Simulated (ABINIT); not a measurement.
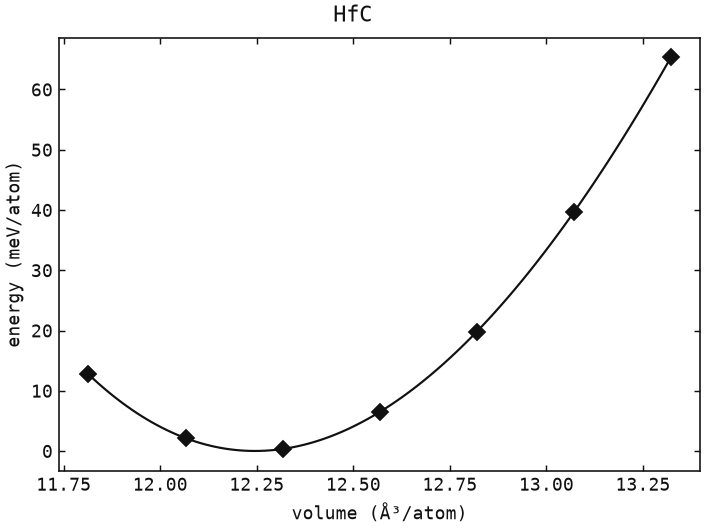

**Figure.** Energy against volume for HfC, space group Fm-3m (No. 225).

A third-order Birch–Murnaghan fit gives V0 = 12.24 Å³/atom, B0 = 254 GPa and B′ = 3.9. The energy is 12.70 meV/atom at volume 11.81 Å³/atom and 65.35 meV/atom at 13.32 Å³/atom; the lowest computed point is at volume 12.32 Å³/atom (0.31 meV/atom), in a single well.

Method: plane-wave DFT, no spin polarisation; energies at scaled volumes of the given cell, shape and fractions fixed, counted from the fit's minimum, third-order Birch-Murnaghan fit (ABINIT 10.8.3). Level: PBEsol.

- k mesh: 10×10×10
- occupations: Fermi–Dirac
- smearing width: 0.05 eV
- potentials: JTH PAW PBE v2.0
- wave cutoff: 544.2 eV
- program settings: ecut fine grid 1088.46 eV

Cell as given: a = 3.288 Å, b = 3.288 Å, c = 3.288 Å, α = 60.00°, β = 60.00°, γ = 60.00°; 2 atoms.

Caveats: pressures at fixed basis lie under the slope of the energies.

Run time: the PBEsol equation of state behind this (2 atoms in its input) took 83 s of wall time on one thread of Arm Neoverse V2. Launch command: `abinit run.abi > log 2>&1`. The host was shared, so the time is rough.
